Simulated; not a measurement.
# Spin waves in ReCl₆

ReCl₆, trigonal, space group R3̄ (No. 148), with a = 6.096 Å and c = 16.656 Å. Magnons computed with PBEsol with a Hubbard term (U − J = 1.2 eV on Re, a chosen value on which the result depends), from exchange couplings between the atomic moments.

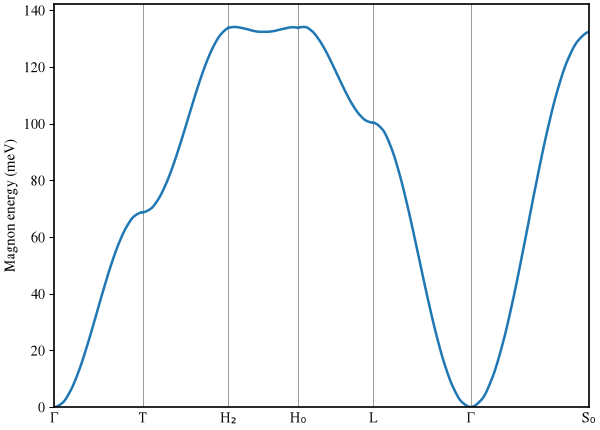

The order computed is ferromagnetic, with moments of 0.63 μB on Re. Of the magnetic orders that were compared for this material it has the lowest energy; the real crystal may still order differently. The one branch reaches up to 134.1 meV, between H₂ and H₀, about 9 % of the way from H₂. From Γ towards T the lowest branch starts as the square of the wavevector, as it should in a ferromagnet; the stiffness in that direction is about 550 meV Å². The calculation is adiabatic: no gap from magnetic anisotropy, and no damping, which in a metal can wash out the upper branches.

Whether ReCl₆ takes this structure at room conditions isn't tested here.

The run (SCF, exchange couplings and bands, from a saved state, PBEsol+U, spin-polarised, ReCl6, 7 atoms, k-mesh 6×6×6, cutoff 420 eV) took 2.2 min on 4 threads of Arm Neoverse V1, shared host. The earlier runs whose files it reads are not counted.
